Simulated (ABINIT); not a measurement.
# Si: G0W0 calculation (part 1 of 3)

The run: G0W0 calculation of Si (4 atoms in the cell). Method and program: Kohn-Sham DFT of a periodic cell, LDA, PseudoDojo NC SR LDA v0.4.1 standard, G0W0, no spin polarisation (ABINIT 10.8.3).

The structure derives from a Materials Project entry.

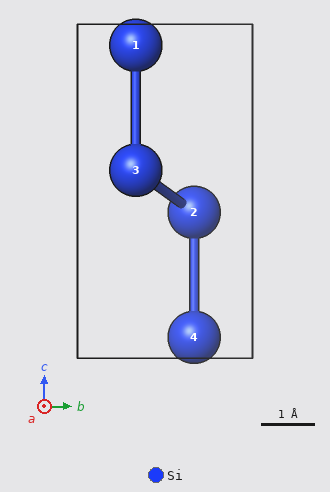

Fig. 1: The input geometry (ball-and-stick view of the cell of the calculation, along the a axis; atoms are numbered from 1 in the order of the input). An atom can appear more than once, as a periodic image. Near neighbours in the periodic cell (some may lie outside the picture): Si has 4 Si at 2.35 to 2.37 Å.

Input file:
```
# Datasets
ndtset 4

# Pseudopotentials
pp_dirpath "./"
pseudos "Si.upf"

# Structure
acell 3*1.0
rprim
     7.2401406968     0.0000000000     0.0000000000
    -3.6200703485     6.2701457705     0.0000000000
     0.0000000000     0.0000000000    11.9669212312
ntypat 1
znucl 14
natom 4
typat 1 1 1 1
xred
            2/3            1/3   0.9369905000
            1/3            2/3   0.4369905000
            2/3            1/3   0.5630095000
            1/3            2/3   0.0630095000

# Plane-wave basis
ecut 14.0

# k points
kptopt 1
ngkpt 5 5 2
nshiftk 1
shiftk 0.0 0.0 0.0
istwfk *1

# Exchange and correlation
ixc 7

# Bands and occupations
occopt 1

# SCF cycle
nstep 80
diemac 6.0

# Output
iomode 3
prteig 0
prtebands 0

# Dataset 1: ground state
nband1 8
tolvrs1 1.0e-12
prtden1 1
prtwf1 0

# Dataset 2: empty bands at fixed density
iscf2 -2
getden2 1
nband2 95
nbdbuf2 8
tolwfr2 1.0e-12
nstep2 120
prtden2 0

# Dataset 3: screening
optdriver3 3
getwfk3 2
nband3 87
ecuteps3 5.0
ecutwfn3 14.0
inclvkb3 2
ppmodel3 1
gwcomp3 1
gwencomp3 2.0

# Dataset 4: self-energy
optdriver4 4
getwfk4 2
nband4 87
ecuteps4 5.0
ecutsigx4 14.0
ecutwfn4 14.0
symsigma4 1
getscr4 3
ppmodel4 1
gw_qprange4 0
gwcomp4 1
gwencomp4 2.0
```

Run as:
```bash
mpirun --bind-to none -np 4 abinit run.abi > log 2>&1
```

Log:
```
.Version 10.8.3 of ABINIT
 DATASET    1 : space group P6_3/m m c (#194); Bravais hP (primitive hexag.)
================================================================================
 Values of the parameters that define the memory need for DATASET  1.
     intxc =       0    ionmov =       0      iscf =       7    lmnmax =       6
     lnmax =       6     mgfft =      45  mpssoang =       3    mqgrid =    3001
     natom =       4  nloc_mem =       1    nspden =       1   nspinor =       1
    nsppol =       1      nsym =      24    n1xccc =    2501    ntypat =       1
    occopt =       1   xclevel =       1
       mpw =        1370          nfft =       32805          nkpt =          10
================================================================================
================================================================================

 DATASET    2 : space group P6_3/m m c (#194); Bravais hP (primitive hexag.)
================================================================================
 Values of the parameters that define the memory need for DATASET  2.
     intxc =       0    ionmov =       0      iscf =      -2    lmnmax =       6
     lnmax =       6     mgfft =      45  mpssoang =       3    mqgrid =    3001
     natom =       4  nloc_mem =       1    nspden =       1   nspinor =       1
    nsppol =       1      nsym =      24    n1xccc =    2501    ntypat =       1
    occopt =       1   xclevel =       1
       mpw =        1370          nfft =       32805          nkpt =          10
================================================================================
================================================================================

 DATASET    3 : space group P6_3/m m c (#194); Bravais hP (primitive hexag.)
================================================================================
 Values of the parameters that define the memory need for DATASET  3.
     intxc =       0    ionmov =       0      iscf =       7    lmnmax =       6
     lnmax =       6     mgfft =      45  mpssoang =       3    mqgrid =    3001
     natom =       4  nloc_mem =       1    nspden =       1   nspinor =       1
    nsppol =       1      nsym =      24    n1xccc =    2501    ntypat =       1
    occopt =       1   xclevel =       1
       mpw =        1370          nfft =       32805          nkpt =          10
================================================================================
================================================================================

 DATASET    4 : space group P6_3/m m c (#194); Bravais hP (primitive hexag.)
================================================================================
 Values of the parameters that define the memory need for DATASET  4.
     intxc =       0    ionmov =       0      iscf =       7    lmnmax =       6
     lnmax =       6     mgfft =      45  mpssoang =       3    mqgrid =    3001
     natom =       4  nloc_mem =       1    nspden =       1   nspinor =       1
    nsppol =       1      nsym =      24    n1xccc =    2501    ntypat =       1
    occopt =       1   xclevel =       1
       mpw =        1370          nfft =       32805          nkpt =          10
================================================================================
================================================================================

--------------------------------------------------------------------------------
------------- Echo of variables that govern the present computation ------------
--------------------------------------------------------------------------------
 -outvars: echo values of preprocessed input variables --------
            acell      1.0000000000E+00  1.0000000000E+00  1.0000000000E+00 Bohr
              amu      2.80855000E+01
           diemac      6.00000000E+00
             ecut      1.40000000E+01 Hartree
          ecuteps1     0.00000000E+00 Hartree
          ecuteps2     0.00000000E+00 Hartree
          ecuteps3     5.00000000E+00 Hartree
          ecuteps4     5.00000000E+00 Hartree
         ecutsigx1     0.00000000E+00 Hartree
         ecutsigx2     0.00000000E+00 Hartree
         ecutsigx3     0.00000000E+00 Hartree
         ecutsigx4     1.40000000E+01 Hartree
          ecutwfn1     0.00000000E+00 Hartree
          ecutwfn2     0.00000000E+00 Hartree
          ecutwfn3     1.40000000E+01 Hartree
          ecutwfn4     1.40000000E+01 Hartree
           getden1          0
           getden2          1
           getden3          0
           getden4          0
           getscr1          0
           getscr2          0
           getscr3          0
           getscr4          3
           getwfk1          0
           getwfk2          0
           getwfk3          2
           getwfk4          2
           gwcomp1          0
           gwcomp2          0
           gwcomp3          1
           gwcomp4          1
             iscf1          7
             iscf2         -2
             iscf3          7
             iscf4          7
              ixc           7
           jdtset        1    2    3    4
         kptrlatt        5    0    0      0    5    0      0    0    2
          kptrlen      2.39338425E+01
            natom           4
            nband1          8
            nband2         95
            nband3         87
            nband4         87
           nbdbuf1          0
           nbdbuf2          8
           nbdbuf3          0
           nbdbuf4          0
           ndtset           4
            ngfft          27      27      45
             nkpt          10
           npweps1          0
           npweps2          0
           npweps3        301
           npweps4        301
          npwsigx1          0
          npwsigx2          0
          npwsigx3          0
          npwsigx4       1341
            nstep1         80
            nstep2        120
            nstep3         80
            nstep4         80
             nsym          24
           ntypat           1
        optdriver1          0
        optdriver2          0
        optdriver3          3
        optdriver4          4
           prtden1          1
           prtden2          0
           prtden3          1
           prtden4          1
        prtebands           0
           prteig           0
            prtwf1          0
            prtwf2          1
            prtwf3          1
            prtwf4          1
            rprim      7.2401406968E+00  0.0000000000E+00  0.0000000000E+00
                      -3.6200703485E+00  6.2701457705E+00  0.0000000000E+00
                       0.0000000000E+00  0.0000000000E+00  1.1966921231E+01
          spgroup         194
           tolvrs1     1.00000000E-12
           tolvrs2     0.00000000E+00
           tolvrs3     0.00000000E+00
           tolvrs4     0.00000000E+00
           tolwfr1     0.00000000E+00
           tolwfr2     1.00000000E-12
           tolwfr3     0.00000000E+00
           tolwfr4     0.00000000E+00
            typat      1  1  1  1
           xangst      1.9156587289E+00  1.1060060828E+00  5.9336066503E+00
                      -3.5278632849E-11  2.2120121657E+00  2.7672956523E+00
                       1.9156587289E+00  1.1060060828E+00  3.5653263436E+00
                      -3.5278632849E-11  2.2120121657E+00  3.9901534565E-01
            xcart      3.6200703484E+00  2.0900485902E+00  1.1212891508E+01
                      -6.6666954182E-11  4.1800971803E+00  5.2294308923E+00
                       3.6200703484E+00  2.0900485902E+00  6.7374903389E+00
                      -6.6666954182E-11  4.1800971803E+00  7.5402972332E-01
             xred      6.6666666667E-01  3.3333333333E-01  9.3699050000E-01
                       3.3333333333E-01  6.6666666667E-01  4.3699050000E-01
                       6.6666666667E-01  3.3333333333E-01  5.6300950000E-01
                       3.3333333333E-01  6.6666666667E-01  6.3009500000E-02
            znucl       14.00000

================================================================================

 chkinp: Checking input parameters for consistency, jdtset=   1.

 chkinp: Checking input parameters for consistency, jdtset=   2.

 chkinp: Checking input parameters for consistency, jdtset=   3.

 chkinp: Checking input parameters for consistency, jdtset=   4.

================================================================================
== DATASET  1 ==================================================================

--- !DatasetInfo
iteration_state: {dtset: 1, }
dimensions: {natom: 4, nkpt: 10, mband: 8, nsppol: 1, nspinor: 1, nspden: 1, mpw: 1370, }
cutoff_energies: {ecut:  14.0, pawecutdg:  -1.0, }
electrons: {nelect:   1.60000000E+01, charge:   0.00000000E+00, occopt:   1.00000000E+00, tsmear:   1.00000000E-02, }
meta: {optdriver: 0, ionmov: 0, optcell: 0, iscf: 7, paral_kgb: 0, }
...

 Exchange-correlation functional for the present dataset will be:
  LDA: Perdew-Wang 92 LSD fit to Ceperley-Alder data - ixc=7
  J.P.Perdew and Y.Wang, PRB 45, 13244 (1992)

 Real(R)+Recip(G) space primitive vectors, cartesian coordinates (Bohr,Bohr^-1):
 R(1)=  7.2401407  0.0000000  0.0000000  G(1)=  0.1381189  0.0797430  0.0000000
 R(2)= -3.6200703  6.2701458  0.0000000  G(2)=  0.0000000  0.1594859  0.0000000
 R(3)=  0.0000000  0.0000000 11.9669212  G(3)=  0.0000000  0.0000000  0.0835637
 Unit cell volume ucvol=  5.4325918E+02 bohr^3
 Angles (23,13,12)=  9.00000000E+01  9.00000000E+01  1.20000000E+02 degrees

 getcut: wavevector=  0.0000  0.0000  0.0000  ngfft=  27  27  45
         ecut(hartree)=     14.000   => boxcut(ratio)=   2.13415

--- Pseudopotential description ------------------------------------------------
- pspini: atom type   1  psp file is ./Si.upf
  14.00000   4.00000  180309                  znucl, zion, pspdat
12 -1012 2 -1 1510                            pspcod,pspxc,lmax,lloc,mmax
     nproj     2     2     2

   4.26882533E+02                                ecore*ucvol(ha*bohr**3)
--------------------------------------------------------------------------------

================================================================================

--- !BeginCycle
iteration_state: {dtset: 1, }
solver: {iscf: 7, nstep: 80, nline: 4, wfoptalg: 0, }
tolerances: {tolvrs: 1.00E-12, }
...

     iter   Etot(hartree)      deltaE(h)  residm     vres2
 ETOT  1  -17.026416818655    -1.703E+01 1.463E-02 1.344E+01
 ETOT  2  -17.046420394589    -2.000E-02 7.774E-04 2.235E-01
 ETOT  3  -17.046501716371    -8.132E-05 4.642E-05 4.818E-03
 ETOT  4  -17.046506070300    -4.354E-06 1.451E-05 6.819E-05
 ETOT  5  -17.046506655571    -5.853E-07 1.211E-06 7.696E-07
 ETOT  6  -17.046506746970    -9.140E-08 3.883E-07 9.143E-09
 ETOT  7  -17.046506761671    -1.470E-08 3.208E-08 1.207E-10
 ETOT  8  -17.046506764060    -2.389E-09 1.027E-08 3.022E-12
 ETOT  9  -17.046506764450    -3.897E-10 8.530E-10 7.149E-14

 At SCF step    9       vres2   =  7.15E-14 < tolvrs=  1.00E-12 =>converged.

 Cartesian components of stress tensor (hartree/bohr^3)
  sigma(1 1)=  7.20420762E-05  sigma(3 2)=  0.00000000E+00
  sigma(2 2)=  7.20420762E-05  sigma(3 1)=  0.00000000E+00
  sigma(3 3)=  8.75272578E-05  sigma(2 1)=  2.42172432E-14

--- !ResultsGS
iteration_state: {dtset: 1, }
comment   : Summary of ground state results
lattice_vectors:
- [  7.2401407,   0.0000000,   0.0000000, ]
- [ -3.6200703,   6.2701458,   0.0000000, ]
- [  0.0000000,   0.0000000,  11.9669212, ]
lattice_lengths: [   7.24014,    7.24014,   11.96692, ]
lattice_angles: [ 90.000,  90.000, 120.000, ] # degrees, (23, 13, 12)
lattice_volume:   5.4325918E+02
convergence: {deltae: -3.897E-10, res2:  7.149E-14, residm:  8.530E-10, diffor: null, }
etotal    :  -1.70465068E+01
entropy   :   0.00000000E+00
fermie    :   1.80436286E-01
cartesian_stress_tensor: # hartree/bohr^3
- [  7.20420762E-05,   2.42172432E-14,   0.00000000E+00, ]
- [  2.42172432E-14,   7.20420762E-05,   0.00000000E+00, ]
- [  0.00000000E+00,   0.00000000E+00,   8.75272578E-05, ]
pressure_GPa:  -2.2714E+00
xred      :
- [  6.6667E-01,   3.3333E-01,   9.3699E-01, Si]
- [  3.3333E-01,   6.6667E-01,   4.3699E-01, Si]
- [  6.6667E-01,   3.3333E-01,   5.6301E-01, Si]
- [  3.3333E-01,   6.6667E-01,   6.3009E-02, Si]
cartesian_forces: # hartree/bohr
- [ -1.06922715E-28,   4.56278953E-29,   1.26353443E-03, ]
- [ -1.06922715E-28,  -1.04675760E-28,   1.26353443E-03, ]
- [ -1.06922715E-28,   6.70998461E-29,  -1.26353443E-03, ]
- [  3.20768146E-28,  -8.05198152E-30,  -1.26353443E-03, ]
force_length_stats: {min:   1.26353443E-03, max:   1.26353443E-03, mean:   1.26353443E-03, }
...

 Integrated electronic density in atomic spheres:
 ------------------------------------------------
 Atom  Sphere_radius  Integrated_density
    1        2.00000          1.79384907
    2        2.00000          1.78093003
    3        2.00000          1.78093003
    4        2.00000          1.79384907
================================================================================

 ----iterations are completed or convergence reached----

 Mean square residual over all n,k,spin=   10.673E-12; max=  85.295E-11
 reduced coordinates (array xred) for    4 atoms
       0.666666666667      0.333333333333      0.936990500000
       0.333333333333      0.666666666667      0.436990500000
       0.666666666667      0.333333333333      0.563009500000
       0.333333333333      0.666666666667      0.063009500000
 rms dE/dt=  8.7299E-03; max dE/dt=  1.5121E-02; dE/dt below (all hartree)
    1       0.000000000000     -0.000000000000     -0.015120616941
    2       0.000000000000      0.000000000000     -0.015120616941
    3       0.000000000000     -0.000000000000      0.015120616941
    4      -0.000000000000      0.000000000000      0.015120616941

 cartesian coordinates (angstrom) at end:
    1      1.91565872892172     1.10600608284582     5.93360665027388
    2     -0.00000000003528     2.21201216569163     2.76729565231078
    3      1.91565872892172     1.10600608284582     3.56532634361540
    4     -0.00000000003528     2.21201216569163     0.39901534565231

 cartesian forces (hartree/bohr) at end:
    1     -0.00000000000000     0.00000000000000     0.00126353442533
    2     -0.00000000000000    -0.00000000000000     0.00126353442533
    3     -0.00000000000000     0.00000000000000    -0.00126353442533
    4      0.00000000000000    -0.00000000000000    -0.00126353442533
 frms,max,avg= 7.2950194E-04 1.2635344E-03   0.000E+00  0.000E+00  0.000E+00 h/b

 cartesian forces (eV/Angstrom) at end:
    1     -0.00000000000000     0.00000000000000     0.06497355252184
    2     -0.00000000000000    -0.00000000000000     0.06497355252184
    3     -0.00000000000000     0.00000000000000    -0.06497355252184
    4      0.00000000000000    -0.00000000000000    -0.06497355252184
 frms,max,avg= 3.7512498E-02 6.4973553E-02   0.000E+00  0.000E+00  0.000E+00 e/A
 length scales=  1.000000000000  1.000000000000  1.000000000000 bohr
              =  0.529177210544  0.529177210544  0.529177210544 angstroms
 Fermi (or HOMO) energy (hartree) =   0.18044   Average Vxc (hartree)=  -0.34617
 Eigenvalues (hartree) for nkpt=  10  k points:
 kpt#   1, nband=  8, wtk=  0.02000, kpt=  0.0000  0.0000  0.0000 (reduced coord)
  -0.26781   -0.18374   -0.08577    0.12478    0.12478    0.16734    0.18044    0.18044
 prteigrs : prtvol=0 or 1, do not print more k-points.

--- !EnergyTerms
iteration_state     : {dtset: 1, }
comment             : Components of total free energy in Hartree
kinetic             :  6.15204309305714E+00
hartree             :  1.12580315044369E+00
xc                  : -6.19390625568051E+00
Ewald energy        : -1.67450768357270E+01
psp_core            :  7.85780612145011E-01
local_psp           : -4.78971678430862E+00
non_local_psp       :  2.61856625562025E+00
total_energy        : -1.70465067644500E+01
total_energy_eV     : -4.63859079712177E+02
band_energy         : -2.35740458646541E-01
...

 Cartesian components of stress tensor (hartree/bohr^3)
  sigma(1 1)=  7.20420762E-05  sigma(3 2)=  0.00000000E+00
  sigma(2 2)=  7.20420762E-05  sigma(3 1)=  0.00000000E+00
  sigma(3 3)=  8.75272578E-05  sigma(2 1)=  2.42172432E-14

-Cartesian components of stress tensor (GPa)         [Pressure= -2.2714E+00 GPa]
- sigma(1 1)=  2.11955106E+00  sigma(3 2)=  0.00000000E+00
- sigma(2 2)=  2.11955106E+00  sigma(3 1)=  0.00000000E+00
- sigma(3 3)=  2.57514083E+00  sigma(2 1)=  7.12495895E-10

================================================================================
== DATASET  2 ==================================================================
```

Run time: the ABINIT run behind this (4 atoms in its input) took 70 s on 4 MPI ranks of Arm Neoverse V1. The host was shared, so the time is rough.
